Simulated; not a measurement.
# RbBr (Fm-3m): from the cell to its phonons, part 2 of 2

Task: relax RbBr (Fm-3m), then find its harmonic phonons.

DFT PBE, scalar-relativistic, plane waves, PAW.

So far. Step 3 (Tight relaxation): The forces vanish by symmetry and the pressure is 0.003 GPa, within the tolerances set. The cell now holds 43.19 Å³/atom. The relaxed cell has a = 7.017 Å (conventional setting).

The database entry behind the starting cell differs from later determinations by our own check (about 0.5 % short), so it need not match the best structure at ambient conditions.

### 4. Zone-centre response

The zone centre comes first: it holds the modes that light can see, as far as symmetry allows. The response to a homogeneous field gives the Born charges and the dielectric tensor.

The input, input.yaml:

```yaml
crystal:
  lattice:
    - [0.0, 3.5086791503, 3.5086791503]
    - [3.5086791503, 0.0, 3.5086791503]
    - [3.5086791503, 3.5086791503, 0.0]
  atoms:
    - { symbol: Rb, position: [0.0, 0.0, 0.0] }
    - { symbol: Br, position: [0.5, 0.5, 0.5] }
kpoints:
  mp_grid: { grid: [8, 8, 8] }
hamiltonian:
  xc: pbe
scf:
  occupations: { method: fixed }
output:
  eigenvalues: true
phonons:
  method: dfpt
  dielectric: true
  rigid_motions: translations
```

Launch:

```
> dft run input.yaml --threads 4 --pin off --max-ram 7168MiB --backend cpu --events-out ev --progress --plain --runs-dir out
```

Numbers of over 12 decimals in the logs are rounded to 6 here.

The log of the run:

```text
[...]
Crystal: 2 atoms, lattice volume = 86.390 Å³
Basis set: ecut = 420 eV, 1687 PW (Γ), exchange–correlation on 72×72×72 points (8 copies of the dense FFT grid, shifted against one another)
Bands: 12, of which v1, the nominal top of the filled ones, is band 8 counted from 1 (7 counted from 0)
Symmetry: 48 space group operations
k-points: 59 of 512 (irreducible under 8 space group operations, time reversal used)
[...]
SCF iter   1: F=—  HF=-6054.070309 eV  |F-HF|=—  |Δ(HF+E_count)|=         —  Δρ=2.07e-4  dr2=8.14e-5  ethr=1.77e-3  ⟨swp⟩=6.2  Hψ=4091  notcnv=0  defer=110
[...]
SCF iter   7: F=-6054.070563 eV  HF=-6054.070563 eV  |F-HF|=4.18e-11  |Δ(HF+E_count)|=   2.60e-9  Δρ=8.56e-8  dr2=4.99e-12  ethr=1.00e-12  ⟨swp⟩=11.4  Hψ=5460  notcnv=0
SCF 1 converged in 7 iterations: F = -6054.070563 eV  dr2 = 4.99e-12
[...]
DFPT response loops at Γ: preconditioner auto → none (the input reference at scf.mixing.eps_inf says where Resta's filter doesn't serve); β = 0.50; Broyden in place of MSR1
SCF converged after 7 iterations
Free energy (F): -6054.070563 eV
[...]
Internal energy: -6054.070563 eV  (E = F + TS)
E sigma→0 (E₀):  -6054.070563 eV
Fermi energy:    0.764039 eV
[...]
--- Band table (eV; the first three rows and the last of 59) ---
  k-point 0: bands = [... 4 lower, -7.8744, 0.7640, 0.7640, 0.7640, 4.9550, 8.0185, 8.0185, 8.0185]
  k-point 1: bands = [... 4 lower, -7.8700, 0.6020, 0.7179, 0.7179, 5.3040, 7.9180, 8.1915, 8.1915]
  k-point 2: bands = [... 4 lower, -7.8592, 0.2709, 0.6107, 0.6107, 6.1461, 7.8468, 8.6892, 8.6892]
  k-point 58: bands = [... 4 lower, -7.8632, 0.3388, 0.4362, 0.4362, 7.7671, 7.7671, 8.7336, 9.0936]
--- Phonons (Γ-DFPT): 2 representative perturbations + reference, on 59 of 512 k-points (Σ response iterations 6) ---
  k mesh reduced under 8 symmetry operations, with k and −k counted as one. Each operation leaves every solved perturbation unchanged. A smaller set is not considered because the run solves the response to a homogeneous field
  ASR residual: 1.046e-4 → 0.000e0 eV/Å²; symmetrization residual: 1.478e-6 eV/Å²
  ASR residual per site (eV/Å²): 5.28e-5 1.05e-4
  Γ frequencies (cm⁻¹): 0.00 0.00 0.00 76.14 76.14 76.14
  ε∞ (high-frequency dielectric tensor):
        2.460113    -0.000000    -0.000000
        0.000000     2.460113    -0.000000
        0.000000     0.000000     2.460113
  ε⁰ (static dielectric tensor: ions relaxed, cell fixed):
        5.685246    -0.000000    -0.000000
       -0.000000     5.685246     0.000000
       -0.000000     0.000000     5.685246
  ε⁰ − ε∞ (ionic part):
        3.225133    -0.000000    -0.000000
       -0.000000     3.225133     0.000000
       -0.000000     0.000000     3.225133
  softest optical mode at Γ: 76.14 cm⁻¹; the repairs (sum rule, projections) moved no ω² at Γ by more than (0.62 cm⁻¹)²
  Born effective charges Z* (e; rows j = field, columns β = displacement):
    site 0:
         1.16424   -0.00000   -0.00000
        -0.00000    1.16424   -0.00000
        -0.00000   -0.00000    1.16424
    site 1:
        -1.16424    0.00000    0.00000
         0.00000   -1.16424    0.00000
         0.00000    0.00000   -1.16424
  Z* charge neutrality: 3.536e-5 e pre-enforcement
  k-mesh period / interband length: 39.7 Å / 1.39 Å = 28.53 at k = (0.0000, 0.0000, 0.0000), direct gap 4.191 eV — 14 or more, which is no proof of convergence
  optical modes at Γ without the LO–TO term, one row a degenerate level:
      ω (cm⁻¹)  modes    IR ((D/Å)²/amu)
         76.14      3             2.2717
  optical modes at Γ + LO–TO along q̂ = [1.0000, 0.0000, 0.0000]:
      ω (cm⁻¹)  modes    IR ((D/Å)²/amu)
         76.14      2             1.5145
        115.74      1             0.7572
  optical modes at Γ + LO–TO along q̂ = [0.0000, 1.0000, 0.0000]:
      ω (cm⁻¹)  modes    IR ((D/Å)²/amu)
         76.14      2             1.5145
        115.74      1             0.7572
  optical modes at Γ + LO–TO along q̂ = [0.0000, 0.0000, 1.0000]:
      ω (cm⁻¹)  modes    IR ((D/Å)²/amu)
         76.14      2             1.5145
        115.74      1             0.7572
```

Run time: 6.1 s. Hardware: 4 threads of Arm Neoverse V2, shared host; peak memory 0.55 GiB; 23 s of CPU time.

The column dr2 measures how far the density is from self-consistency, as an energy; F and HF (Harris–Foulkes) agree once it is small.

This step gave:

```
sum-rule residual before enforcement                    : 1.05e-4 eV/Å²
miss of the charge sum rule                             : 3.54e-5 e
point group                                             : m-3m
highest optical mode at the zone centre (no LO-TO term) : 76.14 cm⁻¹
lowest optical zone-centre mode                         : 76.14 cm⁻¹
mean high-frequency dielectric constant                 : 2.460
largest Born charge (third of the trace)                : 1.164 e
mean static dielectric constant                         : 5.685
top of the zone-centre spectrum with the field          : 115.7 cm⁻¹
```

Without the LO-TO term. Patterns of degenerate modes are one choice out of their space. Modes at Γ, with each element's share of the kinetic energy:

| mode | frequency (cm⁻¹) | symmetry | Rb % | Br % |
| --- | --- | --- | --- | --- |
| 1 | 0.0 | acoustic | 52 | 48 |
| 2 | 0.0 | acoustic | 52 | 48 |
| 3 | 0.0 | acoustic | 52 | 48 |
| 4 | 76.1 | T1u | 48 | 52 |
| 5 | 76.1 | T1u | 48 | 52 |
| 6 | 76.1 | T1u | 48 | 52 |

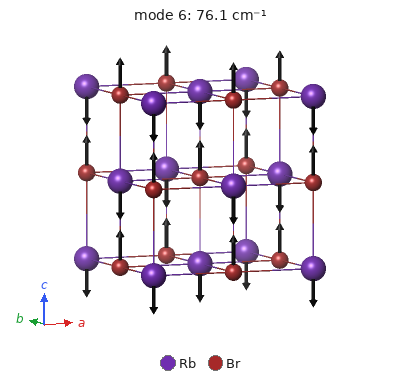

Displacement patterns of mode 6 at Γ; arrows are exaggerated. Some periodic images of atoms are drawn too.

Optical modes at the zone centre, without and with the macroscopic field of the longitudinal modes; each column is sorted by frequency, so a row need not hold one and the same mode. Modes with and without the field, by row:

| rank among optical modes | no field (cm⁻¹) | q along (1, 0, 0) (cm⁻¹) |
| --- | --- | --- |
| 1 | 76.1 | 76.1 |
| 2 | 76.1 | 76.1 |
| 3 | 76.1 | 115.7 |

Born charge (rows field, columns displacement) (e), principal values of the symmetric part by kind of site:

| atom | atoms with these values | low | middle | high | mean |
| --- | --- | --- | --- | --- | --- |
| Rb1 | 1 | 1.16 | 1.16 | 1.16 | 1.16 |
| Br2 | 1 | -1.16 | -1.16 | -1.16 | -1.16 |

In full for Br2:

```
-1.16  0.00  0.00
 0.00 -1.16  0.00
 0.00  0.00 -1.16
```

High-frequency dielectric tensor:

```
2.46 0.00 0.00
0.00 2.46 0.00
0.00 0.00 2.46
```

Static dielectric tensor (ions relaxed, fixed cell):

```
5.69 0.00 0.00
0.00 5.69 0.00
0.00 0.00 5.69
```

Transverse modes. Lines of the infrared spectrum (strongest = 100):

| position (cm⁻¹) | label | relative intensity |
| --- | --- | --- |
| 76 | T1u | 100 |

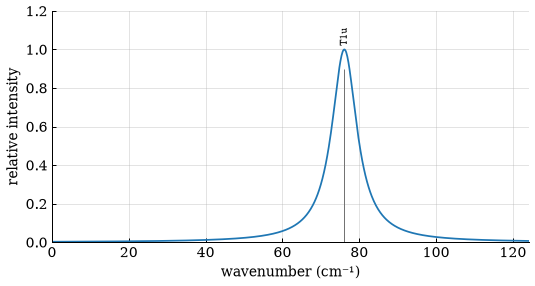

The infrared spectrum, broadened with Lorentzians of width 8 cm⁻¹; bars mark the lines.

Before it was imposed, the acoustic sum rule was missed by 1.0e-4 eV/Å² and the charge sum rule by 3.5e-5 e. Small misses are needed for a sound result but don't prove that mesh and cutoff are converged. The lowest optical mode is real, 76.1 cm⁻¹.

### 5. Phonons on a q mesh

Stability and thermal properties need the whole zone. Linear response on a 4×4×4 q mesh gives force constants as far as a supercell of that size would, and the tensors from the zone-centre run are typed in so that the long-range dipole term is interpolated apart.

input.yaml, the sections that differ from step 4:

```yaml
phonons:
  method: dfpt
  qmesh: [4, 4, 4]
  temperatures: { t_max: 1000, t_step: 50 }
  qpath:
    path:
      - [[0.0, 0.0, 0.0], [0.5, 0.0, 0.5], [0.625, 0.25, 0.625]]
      - [[0.375, 0.375, 0.75], [0.0, 0.0, 0.0], [0.5, 0.5, 0.5], [0.5, 0.25, 0.75], [0.5, 0.0, 0.5]]
    npoints: 10
  non_analytic_term:
    high_frequency_dielectric_tensor: [[2.4601, 0.0, 0.0], [0.0, 2.4601, 0.0], [0.0, 0.0, 2.4601]]
    born_effective_charges:
      - { species: Rb, tensor: [[1.1642, 0.0, 0.0], [0.0, 1.1642, 0.0], [0.0, 0.0, 1.1642]] }
      - { species: Br, tensor: [[-1.1642, 0.0, 0.0], [0.0, -1.1642, 0.0], [0.0, 0.0, -1.1642]] }
    source: "zone-centre run at this cell"
# crystal, kpoints, hamiltonian, scf, output: as in step 4
```

The log of the run:

```text
[...]
Crystal: 2 atoms, lattice volume = 86.390 Å³
Basis set: ecut = 420 eV, 1687 PW (Γ), exchange–correlation on 72×72×72 points (8 copies of the dense FFT grid, shifted against one another)
Bands: 12, of which v1, the nominal top of the filled ones, is band 8 counted from 1 (7 counted from 0)
Symmetry: 48 space group operations
k-points: 29 of 512
[...]
SCF iter   1: F=—  HF=-6054.070272 eV  |F-HF|=—  |Δ(HF+E_count)|=         —  Δρ=2.20e-4  dr2=9.61e-5  ethr=1.77e-3  ⟨swp⟩=6.2  Hψ=2004  notcnv=0  defer=52
[...]
SCF iter   7: F=-6054.070563 eV  HF=-6054.070563 eV  |F-HF|=4.55e-12  |Δ(HF+E_count)|=  9.28e-10  Δρ=4.83e-8  dr2=2.09e-12  ethr=1.00e-12  ⟨swp⟩=11.8  Hψ=2585  notcnv=0
SCF 1 converged in 7 iterations: F = -6054.070563 eV  dr2 = 2.09e-12
[...]
NSCF: frozen V_eff on 29 k-points
[...]
DFPT response loops at q = (0, 0, 0) (fractional): preconditioner auto → none (the input reference at scf.mixing.eps_inf says where Resta's filter doesn't serve); β = 0.50; Broyden in place of MSR1
[...]
SCF converged after 7 iterations
Free energy (F): -6054.070563 eV
[...]
Internal energy: -6054.070563 eV  (E = F + TS)
E sigma→0 (E₀):  -6054.070563 eV
Fermi energy:    0.764037 eV
[...]
--- Band table (eV; the first three rows and the last of 29) ---
  k-point 0: bands = [... 4 lower, -7.8744, 0.7640, 0.7640, 0.7640, 4.9550, 8.0185, 8.0185, 8.0185]
  k-point 1: bands = [... 4 lower, -7.8699, 0.6020, 0.7179, 0.7179, 5.3040, 7.9180, 8.1915, 8.1915]
  k-point 2: bands = [... 4 lower, -7.8592, 0.2709, 0.6107, 0.6107, 6.1460, 7.8468, 8.6892, 8.6892]
  k-point 28: bands = [... 4 lower, -7.8632, 0.3388, 0.4362, 0.4362, 7.7671, 7.7671, 8.7336, 9.0936]
--- Phonons (Γ-DFPT): 2 representative perturbations + reference (Σ response iterations 6) ---
  ASR residual: 7.453e-5 → 0.000e0 eV/Å²; symmetrization residual: 1.510e-6 eV/Å²
  ASR residual per site (eV/Å²): 7.45e-5 5.38e-5
  Γ frequencies (cm⁻¹): 0.00 0.00 0.00 76.14 76.14 76.14
--- Phonons (arbitrary-q DFPT): 8 irreducible q on the 4×4×4 mesh ---
  q = [0.0000, 0.0000, 0.0000] (star 1, of the zone-centre solve; hermiticity 3.43e-6, symmetrization 1.56e-14): -0.00 0.00 0.00 76.14 76.14 76.14
  q = [0.0000, 0.0000, 0.2500] (star 8, 2 solved perturbations on 288 of 512 k-point pairs; hermiticity 2.11e-6, symmetrization 3.22e-13): 32.94 32.94 46.83 72.05 72.05 108.37
[...]
q = [0.0000, 0.2500, 0.2500] (star 6, 4 solved perturbations in 528 linear systems a pass and spin channel, the states on 164 of 512 k-point pairs; hermiticity 1.19e-6, symmetrization 1.24e-13): 23.90 23.90 60.17 77.28 77.28 92.32
[...]
sum rule: each row above includes the acoustic sum rule's correction from the zone centre's row sums; it moved no ω² by more than (0.49 cm⁻¹)²
  mesh force constants: q→R imaginary residual 4.39e-18; ASR residual 7.453e-5 → 0.000e0 eV/Å²; symmetrization residual 1.332e-15 eV/Å²
  interpolated dispersion: 63 rows × 6 modes
  density of states and harmonic sums: on the 16×16×16 q-mesh, interpolated from the force constants of a 4×4×4 supercell (with the dipole–dipole term of supplied tensors)
  largest difference from the sums on the solved wave vectors: F 1.55e-2 eV, S 1.95e-5 and C_V 3.97e-6 eV/K
  zero-point energy: 0.023609 eV/cell   skipped modes (ω ≤ 0): 3   left out of the sums: 1.22e-4 of the cell's modes: C_V's classical limit lies that fraction below 3 k_B per atom; for a crystal, a wire or a layer, F and S can be off by more, and a phonons.interpolated_qmesh denser along its periods is the remedy for the sampling
```

It took 81 s on 4 threads; peak memory 1.3 GiB; 5.3 min of CPU time.

Numbers from this step:

- sum-rule residual before enforcement: 7.45e-5 eV/Å²
- lowest frequency on the path: 0 cm⁻¹
- highest frequency on the path or at a solved wavevector: 115.7 cm⁻¹
- mean frequency: 63.5 cm⁻¹
- Debye temperature (second moment): 123 K
- logarithmic mean frequency: 60.1 cm⁻¹
- lowest mode on the q mesh (acoustic modes at Γ apart): 23.9 cm⁻¹
- zero-point energy per atom: 11.8 meV
- heat capacity at 300 K: 24.73 J/(mol atoms K)
- vibrational entropy at 300 K: 56.09 J/(mol atoms K)

Frequencies (cm⁻¹) solved at each irreducible wavevector; negative means imaginary. Frequencies by wavevector, by row:

| q in reciprocal lattice units | star | mode 1 | mode 2 | mode 3 | mode 4 | mode 5 | mode 6 |
| --- | --- | --- | --- | --- | --- | --- | --- |
| 0 0 0 | 1 | 0 | 0 | 0 | 76.1 | 76.1 | 76.1 |
| 0 0 0.25 | 8 | 32.9 | 32.9 | 46.8 | 72 | 72 | 108.4 |
| 0 0 -0.5 | 4 | 55.8 | 55.8 | 60.3 | 60.3 | 83.2 | 87.1 |
| 0 0.25 0.25 | 6 | 23.9 | 23.9 | 60.2 | 77.3 | 77.3 | 92.3 |
| 0 0.25 -0.5 | 24 | 41.3 | 52.6 | 60.3 | 72.7 | 77.1 | 84 |
| 0 0.25 -0.25 | 12 | 38.9 | 55.1 | 60.7 | 68.6 | 78.7 | 88.3 |
| 0 -0.5 -0.5 | 3 | 32.9 | 32.9 | 59.4 | 78.3 | 78.3 | 81.4 |
| 0.25 -0.5 -0.25 | 6 | 48.7 | 48.7 | 64.1 | 67 | 79.9 | 79.9 |

Interpolated from a 4×4×4 q mesh, with the LO-TO term (at Γ the limit along the path; where Γ stands inside the path, tables give the limit on arrival). The phonon branches at the labelled points (cm⁻¹):

| point | branch 1 | branch 2 | branch 3 | branch 4 | branch 5 | branch 6 |
| --- | --- | --- | --- | --- | --- | --- |
| Γ | 0 | 0 | 0 | 76 | 76 | 116 |
| X | 33 | 33 | 59 | 78 | 78 | 81 |
| U | 43 | 54 | 56 | 73 | 80 | 80 |
| jump to K | 43 | 54 | 56 | 73 | 80 | 80 |
| Γ | 0 | 0 | 0 | 76 | 76 | 116 |
| L | 56 | 56 | 60 | 60 | 83 | 87 |
| W | 49 | 49 | 64 | 67 | 80 | 80 |
| X | 33 | 33 | 59 | 78 | 78 | 81 |

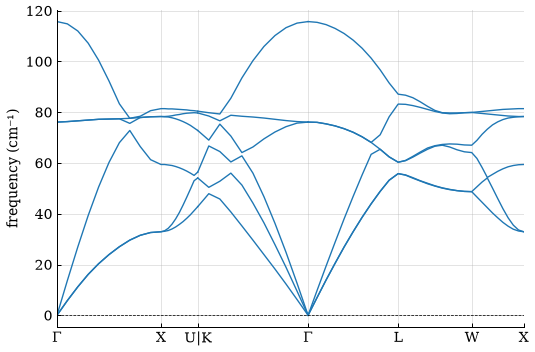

Phonon branches along the path.

The phonon density of states has structure finer than the step of the table below, so its rows give means over 10 cm⁻¹, whole bins alone (the curve runs from 0.5 to 116 cm⁻¹). Peaks (cm⁻¹: height): 54.5: 0.121, 61.5: 0.154, 77.5: 0.248, 79.5: 0.297.

Tetrahedra on a 16×16×16 mesh, mean over bins of 1 cm-1. Interpolated from a 4×4×4 q mesh. Phonon density of states against wavenumber; means over each step:

| wavenumber (cm⁻¹) | phonon density of states (1/cm⁻¹/cell) |
| --- | --- |
| 10 | 0.00231 |
| 20 | 0.0113 |
| 30 | 0.0358 |
| 40 | 0.0658 |
| 50 | 0.0902 |
| 60 | 0.0851 |
| 70 | 0.109 |
| 80 | 0.149 |
| 90 | 0.0269 |
| 100 | 0.0158 |
| 110 | 0.00814 |

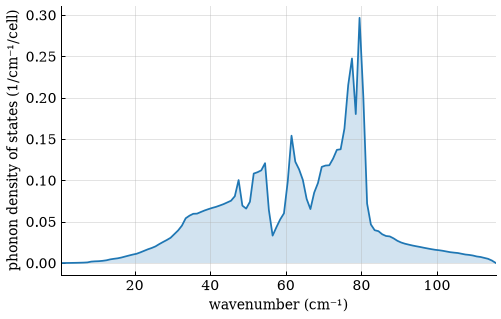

Phonon density of states, plotted against wavenumber.

The partial phonon density of states has structure finer than the step of the table below, so its rows give means over 10 cm⁻¹, whole bins alone (the curve runs from -10 to 129 cm⁻¹). Peaks (cm⁻¹: height): Br 78.1: 0.112; Rb 53.7: 0.0629, 78.1: 0.0969.

Phonopy on the run's constants, 15x15x15 mesh, Gaussian sigma 2.0 cm-1. Interpolated from a 4×4×4 q mesh. Table of partial phonon density of states by wavenumber; means over each step; values in 1/cm⁻¹/cell:

| wavenumber (cm⁻¹) | Br | Rb |
| --- | --- | --- |
| 0 | 6.3e-5 | 6.8e-5 |
| 10 | 0.00129 | 0.00138 |
| 20 | 0.00567 | 0.00614 |
| 30 | 0.0172 | 0.0191 |
| 40 | 0.0298 | 0.0352 |
| 50 | 0.0326 | 0.0517 |
| 60 | 0.0470 | 0.0397 |
| 70 | 0.0637 | 0.0522 |
| 80 | 0.0777 | 0.0679 |
| 90 | 0.0127 | 0.0143 |
| 100 | 0.00785 | 0.00798 |
| 110 | 0.00417 | 0.00403 |
| 120 | 2.4e-4 | 2.3e-4 |

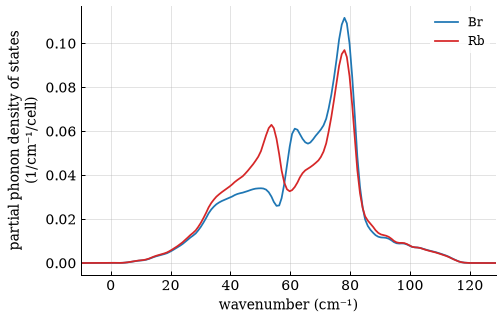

Partial phonon density of states against wavenumber.

Second derivatives of the energy by pair, one row for each kind of neighbour of each atom listed. Each entry sums the pair over the periodic images of the supercell that the q mesh stands for, and in a polar crystal it holds the long-range dipole part too. Force constants by pair, by row:

| atom | neighbour | distance (Å) | third of the trace (eV/Å²) | along the pair's line (eV/Å²) |
| --- | --- | --- | --- | --- |
| Rb1 | itself | 0 | 1.335 | – |
| Rb1 | Br | 3.509 | -0.1983 | -0.3767 |
| Rb1 | Rb | 4.962 | -0.0065 | -0.1596 |
| Rb1 | Br | 6.077 | -3.00e-4 | 0.0614 |
| Rb1 | Rb | 7.017 | -0.0223 | -0.0795 |
| Br2 | itself | 0 | 1.322 | – |
| Br2 | Rb | 3.509 | -0.1983 | -0.3767 |
| Br2 | Br | 4.962 | -0.007 | -0.1301 |
| Br2 | Rb | 6.077 | -3.00e-4 | 0.0614 |
| Br2 | Br | 7.017 | -0.0188 | -0.0788 |

Harmonic thermodynamic functions per atom, from the density of states. Interpolated from a 4×4×4 q mesh. Thermodynamic functions, by row:

| T (K) | F_vib (meV/atom) | S (J/mol-atom/K) | C_V (J/mol-atom/K) |
| --- | --- | --- | --- |
| 0 | 11.8 | 0 | 0 |
| 50 | 8.96 | 14.69 | 18.84 |
| 100 | -2.81 | 29.5 | 23.16 |
| 200 | -42.9 | 46.11 | 24.48 |
| 300 | -96.21 | 56.09 | 24.73 |
| 400 | -158.2 | 63.22 | 24.82 |
| 500 | -226.7 | 68.76 | 24.86 |
| 600 | -300.4 | 73.3 | 24.89 |
| 700 | -378.4 | 77.14 | 24.9 |
| 800 | -460.1 | 80.46 | 24.91 |
| 900 | -545.1 | 83.4 | 24.92 |
| 1000 | -632.9 | 86.02 | 24.92 |

Harmonic mean-square displacement, third of the trace. Interpolated from a 4×4×4 q mesh. Mean square displacements, by row:

| T (K) | Rb1 U_eq (Å²) | Br2 U_eq (Å²) |
| --- | --- | --- |
| 0 | 0.00361 | 0.00371 |
| 100 | 0.01183 | 0.01177 |
| 300 | 0.03426 | 0.03398 |
| 600 | 0.06828 | 0.0677 |

Symmetry leaves 8 wavevectors to solve. The lowest mode among them, the acoustic zeros apart, lies at q = (0, 0.25, 0.25) and is real, 23.9 cm⁻¹.

### 6. What came out

| Property | Result |
| --- | --- |
| space group after relaxation (within 0.01 Å) | Fm-3m |
| volume per atom | 43.2 Å³ |
| gap on the k-mesh | 4.19 eV |
| highest optical mode at the zone centre (no LO-TO term) | 76.1 cm⁻¹ |
| top of the zone-centre spectrum with the field | 116 cm⁻¹ |
| lowest optical zone-centre mode | 76.1 cm⁻¹ |
| mean high-frequency dielectric constant | 2.46 |
| mean static dielectric constant | 5.69 |
| largest Born charge (third of the trace) | 1.16 e |
| lowest mode on the q mesh (acoustic modes at Γ apart) | 23.9 cm⁻¹ |
| highest frequency on the path or at a solved wavevector | 116 cm⁻¹ |
| zero-point energy per atom | 11.8 meV |
| heat capacity at 300 K | 24.7 J/(mol atoms K) |
| vibrational entropy at 300 K | 56.1 J/(mol atoms K) |
| Debye temperature (second moment) | 123 K |
| imaginary modes on the 4×4×4 q mesh | none |

The structure is a minimum as far as tested: no mode is imaginary at the 8 irreducible wavevectors of the 4×4×4 mesh, and the softest away from the acoustic zeros lies at 24 cm⁻¹. Without the field, the optical modes at Γ form one degenerate level at 76 cm⁻¹. With the macroscopic field of the longitudinal modes the top of the zone-centre spectrum lies at 116 cm⁻¹, against 76 cm⁻¹ without it. Lattice motion raises the mean dielectric constant from 2.460 to 5.685. The strongest infrared line is at 76 cm⁻¹. These are harmonic frequencies at zero temperature: anharmonic shifts, linewidths and thermal expansion are left out.

[Logs are printed without paths, hosts, clocks, repeated set-up lines and the standing remarks that a program may print on its own settings, such as how far it seeks lower states.]

[Hosts, paths, dates, database ids (printed as entryN), source tags and the programs' standing remarks are cut or masked in the printed files.]
